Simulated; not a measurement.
# Tetrahydrofuran (C4H8O): a few dozen steps of dynamics

Aim: follow tetrahydrofuran (C4H8O) for 30 steps with a Langevin thermostat (700 K) and see how far bonds stretch and how energy moves between motion and potential.

Program: an electronic-structure code, Gaussian basis. Level of theory: r2SCAN/def2-SVP with D4 dispersion. These are calculated values, not measurements.

## Step 1: The relaxed structure

The geometry comes from an earlier relaxation with PBE0-D4 in a triple-zeta def2 set; it is a stationary point, not always the lowest conformer.

13 atoms, charge 0, spin multiplicity 1.

Atoms are counted from 1 here; the program's logs count them from 0.

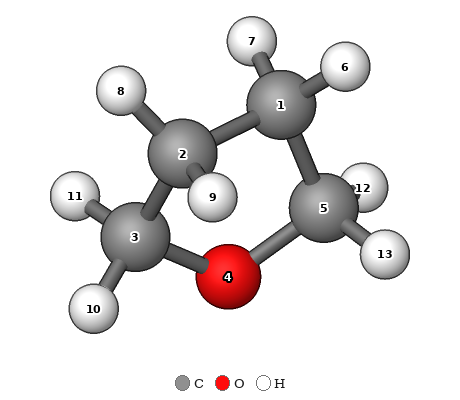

The structure; carbon grey, oxygen red, hydrogen white; atoms are numbered from 1 in the order of the file.

Geometry (Å):

```mol
C4H8O
  3D, bonds by distance, orders not assigned

 13 13  0  0  0  0  0  0  0  0999 V2000
   -0.7808    0.6385    0.3453 C   0  0
   -0.1844   -0.6868    0.8022 C   0  0
    0.5345   -1.1414   -0.4576 C   0  0
    0.9635    0.0394   -1.1188 O   0  0
    0.3251    1.1736   -0.5506 C   0  0
   -1.0245    1.3148    1.1658 H   0  0
   -1.6916    0.4640   -0.2346 H   0  0
   -0.9288   -1.4057    1.1475 H   0  0
    0.5320   -0.5215    1.6119 H   0  0
    1.4073   -1.7675   -0.2537 H   0  0
   -0.1428   -1.7036   -1.1148 H   0  0
   -0.0465    1.8111   -1.3576 H   0  0
    1.0573    1.7505    0.0301 H   0  0
  1  2  8  0
  2  3  8  0
  3  4  8  0
  4  5  8  0
  1  6  8  0
  1  7  8  0
  2  8  8  0
  2  9  8  0
  3 10  8  0
  3 11  8  0
  5 12  8  0
  5 13  8  0
  1  5  8  0
M  END
```

## Step 2: The run

in.yaml

```yaml
crystal:
  periodic: [false, false, false]
  atoms:
    - {symbol: C, position_ang: [-0.780819, 0.638463, 0.345253]}
    - {symbol: C, position_ang: [-0.184421, -0.686833, 0.802155]}
    - {symbol: C, position_ang: [0.534467, -1.141432, -0.457587]}
    - {symbol: O, position_ang: [0.963478, 0.039383, -1.118826]}
    - {symbol: C, position_ang: [0.325124, 1.173635, -0.550633]}
    - {symbol: H, position_ang: [-1.024520, 1.314837, 1.165768]}
    - {symbol: H, position_ang: [-1.691584, 0.463970, -0.234649]}
    - {symbol: H, position_ang: [-0.928794, -1.405720, 1.147500]}
    - {symbol: H, position_ang: [0.532023, -0.521467, 1.611860]}
    - {symbol: H, position_ang: [1.407327, -1.767493, -0.253723]}
    - {symbol: H, position_ang: [-0.142838, -1.703629, -1.114818]}
    - {symbol: H, position_ang: [-0.046467, 1.811136, -1.357609]}
    - {symbol: H, position_ang: [1.057322, 1.750548, 0.030109]}
basis:
  gaussian: {orbitals: def2-SVP}
hamiltonian: {xc: {name: r2SCAN}, dispersion: d4}
md: {timestep: 1 fs, n_steps: 30, ensemble: nvt_langevin, temperature: 700, initial_velocities: maxwell_boltzmann, friction: 0.01, seed: 117}
```

On the command line:

```
dft run in.yaml --threads 4 --pin off --events-out ev --progress --plain --max-ram 10444MiB
```

The log of the run:

```text
Functional definition: r2SCAN
  name "r2SCAN"
  cite "Furness, Kaplan, Ning, Perdew & Sun, J. Phys. Chem. Lett. 11, 8208 (2020) doi:10.1021/acs.jpclett.0c02405"
  cite "Furness, Kaplan, Ning, Perdew & Sun, J. Phys. Chem. Lett. 11, 9248 (2020) doi:10.1021/acs.jpclett.0c03077"
  parent r2scan
  parameter k0 = 0.174
  parameter k1 = 0.065
  parameter a1 = 4.9479
  exchange = r2scan_x(k0 = k0, k1 = k1, a1 = a1)
  correlation = r2scan_c
1239 factors; their error is unknown
mean field evaluation 1: about -6309.1728 eV, gradient 5.5e1 eV
mean field evaluation 2: about -6303.7277 eV, gradient 7.4e1 eV
mean field evaluation 4: about -6316.7853 eV, gradient 3.1e0 eV
mean field evaluation 8: about -6316.7444 eV, gradient 4.0e-2 eV
mean field evaluation 16: about -6316.7444 eV, gradient 8.2e-6 eV
mean field -6316.74444851 eV, -232.1360768396 hartree, gradient 8.2e-6 eV, S^2 0.000000; 0 other end points of the search recorded, 0 dependent functions left out
the calculation of the forces begins
reference -6316.74445838 eV, -232.1360772022 hartree; 20, 20 occupied and 90, 90 virtual orbitals, 1239 factors
md step     0: t =     0.00 fs  T =   646.2 K  F+E_penalty+E_count = -6316.80399160 eV  E_kin = 1.085784 eV  (26 SCF iters)
these checks for a lower state are left out or cut short: starts, cluster_reference, orbital_swaps, neighbouring_geometries, increment
1239 factors; their error is unknown
mean field -6316.71252605 eV, -232.1349037106 hartree, gradient 2.3e-5 eV, S^2 0.000000; 0 other end points of the search recorded, 0 dependent functions left out
the calculation of the forces begins
reference -6316.71253592 eV, -232.1349040735 hartree; 20, 20 occupied and 90, 90 virtual orbitals, 1239 factors
md step     1: t =     1.00 fs  T =   681.2 K  F+E_penalty+E_count = -6316.77210978 eV  E_kin = 1.144707 eV  (29 SCF iters, 3 dispersion substeps)
these checks for a lower state are left out or cut short: starts, cluster_reference, orbital_swaps, neighbouring_geometries, increment
1239 factors; their error is unknown
mean field -6316.60855933 eV, -232.1310830043 hartree, gradient 2.2e-5 eV, S^2 0.000000; 0 other end points of the search recorded, 0 dependent functions left out
the calculation of the forces begins
reference -6316.60856921 eV, -232.1310833673 hartree; 20, 20 occupied and 90, 90 virtual orbitals, 1239 factors
md step     2: t =     2.00 fs  T =   617.7 K  F+E_penalty+E_count = -6316.66818607 eV  E_kin = 1.037979 eV  (30 SCF iters, 3 dispersion substeps)
[... from here on, the SCF cycles and remarks between the steps are left out ...]
md step     3: t =     3.00 fs  T =   592.4 K  F+E_penalty+E_count = -6316.54304983 eV  E_kin = 0.995519 eV  (30 SCF iters, 3 dispersion substeps)
md step     4: t =     4.00 fs  T =   539.0 K  F+E_penalty+E_count = -6316.43131209 eV  E_kin = 0.905792 eV  (29 SCF iters, 3 dispersion substeps)
md step     5: t =     5.00 fs  T =   518.3 K  F+E_penalty+E_count = -6316.34199374 eV  E_kin = 0.870873 eV  (30 SCF iters, 3 dispersion substeps)
md step     6: t =     6.00 fs  T =   502.2 K  F+E_penalty+E_count = -6316.27477722 eV  E_kin = 0.843944 eV  (30 SCF iters, 3 dispersion substeps)
md step     7: t =     7.00 fs  T =   480.0 K  F+E_penalty+E_count = -6316.20084408 eV  E_kin = 0.806650 eV  (30 SCF iters, 3 dispersion substeps)
md step     8: t =     8.00 fs  T =   438.2 K  F+E_penalty+E_count = -6316.11238519 eV  E_kin = 0.736313 eV  (30 SCF iters, 3 dispersion substeps)
md step     9: t =     9.00 fs  T =   463.4 K  F+E_penalty+E_count = -6316.07787656 eV  E_kin = 0.778680 eV  (30 SCF iters, 3 dispersion substeps)
md step    10: t =    10.00 fs  T =   496.5 K  F+E_penalty+E_count = -6316.12041603 eV  E_kin = 0.834251 eV  (29 SCF iters, 3 dispersion substeps)
md step    11: t =    11.00 fs  T =   523.6 K  F+E_penalty+E_count = -6316.18258426 eV  E_kin = 0.879837 eV  (30 SCF iters, 3 dispersion substeps)
md step    12: t =    12.00 fs  T =   554.1 K  F+E_penalty+E_count = -6316.19766161 eV  E_kin = 0.931105 eV  (31 SCF iters, 3 dispersion substeps)
md step    13: t =    13.00 fs  T =   478.4 K  F+E_penalty+E_count = -6316.17780581 eV  E_kin = 0.803895 eV  (31 SCF iters, 3 dispersion substeps)
md step    14: t =    14.00 fs  T =   458.5 K  F+E_penalty+E_count = -6316.17562534 eV  E_kin = 0.770511 eV  (31 SCF iters, 3 dispersion substeps)
md step    15: t =    15.00 fs  T =   462.5 K  F+E_penalty+E_count = -6316.21184111 eV  E_kin = 0.777168 eV  (31 SCF iters, 3 dispersion substeps)
md step    16: t =    16.00 fs  T =   503.6 K  F+E_penalty+E_count = -6316.26401845 eV  E_kin = 0.846251 eV  (30 SCF iters, 3 dispersion substeps)
md step    17: t =    17.00 fs  T =   557.9 K  F+E_penalty+E_count = -6316.27634189 eV  E_kin = 0.937446 eV  (48 SCF iters, 3 dispersion substeps)
md step    18: t =    18.00 fs  T =   568.6 K  F+E_penalty+E_count = -6316.22831783 eV  E_kin = 0.955470 eV  (30 SCF iters, 3 dispersion substeps)
md step    19: t =    19.00 fs  T =   555.0 K  F+E_penalty+E_count = -6316.19225511 eV  E_kin = 0.932660 eV  (30 SCF iters, 3 dispersion substeps)
md step    20: t =    20.00 fs  T =   612.0 K  F+E_penalty+E_count = -6316.22263798 eV  E_kin = 1.028381 eV  (31 SCF iters, 3 dispersion substeps)
md step    21: t =    21.00 fs  T =   683.1 K  F+E_penalty+E_count = -6316.26979471 eV  E_kin = 1.147946 eV  (31 SCF iters, 3 dispersion substeps)
md step    22: t =    22.00 fs  T =   693.8 K  F+E_penalty+E_count = -6316.20249724 eV  E_kin = 1.165885 eV  (31 SCF iters, 3 dispersion substeps)
md step    23: t =    23.00 fs  T =   612.4 K  F+E_penalty+E_count = -6316.02349418 eV  E_kin = 1.029075 eV  (31 SCF iters, 3 dispersion substeps)
md step    24: t =    24.00 fs  T =   566.0 K  F+E_penalty+E_count = -6315.87013267 eV  E_kin = 0.951084 eV  (31 SCF iters, 3 dispersion substeps)
md step    25: t =    25.00 fs  T =   543.0 K  F+E_penalty+E_count = -6315.82603728 eV  E_kin = 0.912495 eV  (31 SCF iters, 3 dispersion substeps)
md step    26: t =    26.00 fs  T =   531.3 K  F+E_penalty+E_count = -6315.83243705 eV  E_kin = 0.892761 eV  (31 SCF iters, 3 dispersion substeps)
md step    27: t =    27.00 fs  T =   529.5 K  F+E_penalty+E_count = -6315.78741150 eV  E_kin = 0.889816 eV  (31 SCF iters, 3 dispersion substeps)
md step    28: t =    28.00 fs  T =   509.3 K  F+E_penalty+E_count = -6315.68304092 eV  E_kin = 0.855811 eV  (29 SCF iters, 3 dispersion substeps)
md step    29: t =    29.00 fs  T =   503.3 K  F+E_penalty+E_count = -6315.60605349 eV  E_kin = 0.845714 eV  (31 SCF iters, 3 dispersion substeps)
these checks for a lower state are left out or cut short: starts, cluster_reference, orbital_swaps, neighbouring_geometries, increment
1239 factors; their error is unknown
mean field -6315.61586910 eV, -232.0946023113 hartree, gradient 8.9e-6 eV, S^2 0.000000; 0 other end points of the search recorded, 0 dependent functions left out
the calculation of the forces begins
reference -6315.61587885 eV, -232.0946026696 hartree; 20, 20 occupied and 90, 90 virtual orbitals, 1239 factors
1239 factors; their error is unknown
mean field evaluation 256: about -6315.6159 eV, gradient 8.5e-6 eV
mean field -6315.61586910 eV, -232.0946023113 hartree, gradient 8.9e-6 eV, S^2 0.000000; 1 other end points of the search recorded, 0 dependent functions left out
the calculation of the forces begins
reference -6315.61587885 eV, -232.0946026696 hartree; 20, 20 occupied and 90, 90 virtual orbitals, 1239 factors
md step    30: t =    30.00 fs  T =   503.0 K  F+E_penalty+E_count = -6315.67557659 eV  E_kin = 0.845220 eV  (49 SCF iters, 3 dispersion substeps)
Total energy: -6315.67558634 eV, -232.0967968792 hartree
Atom 0 at    -0.894575     0.457870     0.326534 Å, force     0.553954    -1.049873     0.065483 eV/Å
Atom 1 at     0.105357    -0.612277     0.963241 Å, force    -1.064313     0.124980    -1.772087 eV/Å
Atom 2 at     0.802046    -1.138005    -0.310572 Å, force    -3.157502     1.930321     0.108227 eV/Å
Atom 3 at     0.671983     0.015090    -1.183267 Å, force     1.341174    -0.431232    -0.872103 eV/Å
Atom 4 at     0.218749     1.149827    -0.459638 Å, force     0.984787    -1.484526     1.007047 eV/Å
Atom 5 at    -1.427641     0.859554     1.169043 Å, force    -0.283175     1.224200     0.561634 eV/Å
Atom 6 at    -1.719297     0.085206    -0.408701 Å, force     1.571544     0.151601     1.031647 eV/Å
Atom 7 at    -0.388525    -1.423032     1.408108 Å, force    -1.159068    -1.512361     1.037119 eV/Å
Atom 8 at     0.627493    -0.115403     1.763355 Å, force     0.959872     0.460611     0.241669 eV/Å
Atom 9 at     1.806175    -1.482384    -0.299764 Å, force     1.329701    -0.541802     0.247731 eV/Å
Atom 10 at     0.050573    -1.910372    -0.653805 Å, force     1.109896     0.187528    -0.228075 eV/Å
Atom 11 at     0.026837     1.872311    -1.177951 Å, force    -1.306165     1.617685    -1.875499 eV/Å
Atom 12 at     1.087244     1.647373     0.087964 Å, force    -0.880705    -0.677132     0.447210 eV/Å
Dipole moment:    -0.087947    -0.015198     0.322560 e Å
```

It took 61 s on 4 threads of Arm Neoverse V1, shared host.

## Step 3: The trajectory

Every 2 steps, with energies from the start:

```csv
time (fs),T (K),potential (meV),C1–C5 (Å)
0.0,646,0.0,1.521
2.0,618,135.8,1.486
4.0,539,372.7,1.461
6.0,502,529.2,1.447
8.0,438,691.6,1.451
10.0,496,683.6,1.472
12.0,554,606.3,1.505
14.0,459,628.4,1.534
16.0,504,540.0,1.565
18.0,569,575.7,1.589
20.0,612,581.4,1.600
22.0,694,601.5,1.603
24.0,566,933.9,1.593
26.0,531,971.6,1.572
28.0,509,1121.0,1.551
30.0,503,1128.4,1.529
```

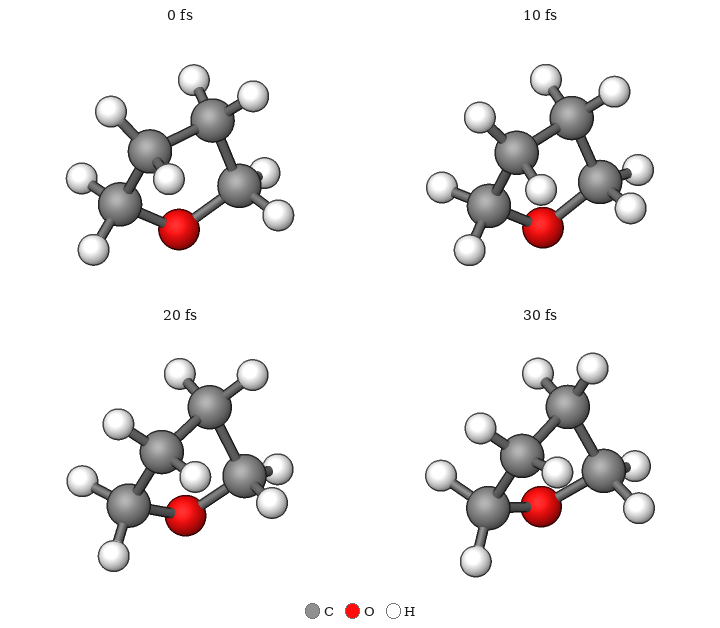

Four frames; sticks are those of the first frame.

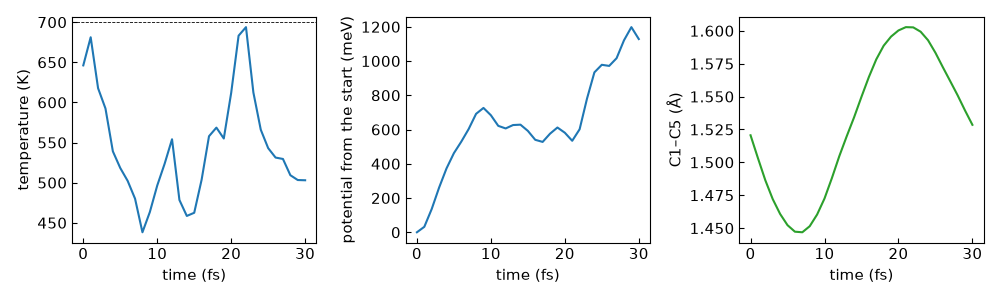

Temperature (the set value dashed), potential energy and the bond that swings most.

Positions (Å) and forces (eV/Å) at 30.0 fs:

```xyz
13

C    -0.895    0.458    0.327    0.554   -1.050    0.065
C     0.105   -0.612    0.963   -1.064    0.125   -1.772
C     0.802   -1.138   -0.311   -3.158    1.930    0.108
O     0.672    0.015   -1.183    1.341   -0.431   -0.872
C     0.219    1.150   -0.460    0.985   -1.485    1.007
H    -1.428    0.860    1.169   -0.283    1.224    0.562
H    -1.719    0.085   -0.409    1.572    0.152    1.032
H    -0.389   -1.423    1.408   -1.159   -1.512    1.037
H     0.627   -0.115    1.763    0.960    0.461    0.242
H     1.806   -1.482   -0.300    1.330   -0.542    0.248
H     0.051   -1.910   -0.654    1.110    0.188   -0.228
H     0.027    1.872   -1.178   -1.306    1.618   -1.875
H     1.087    1.647    0.088   -0.881   -0.677    0.447
```

## Step 4: Outcome

```
                         quantity                          value
                           length             30 steps of 1.0 fs
temperature, first and last frame                     646, 503 K
         temperature, second half  mean 558 K, from 462 to 694 K
           swing of the potential                       1198 meV
                   range of C1–C5               1.447 to 1.603 Å
```

The temperature starts at 646 K and ranges from 438 to 694 K; in so small a system it swings widely. C1–C5 swings most, by 0.16 Å; no bond breaks. A run of 30 fs gives no averages.
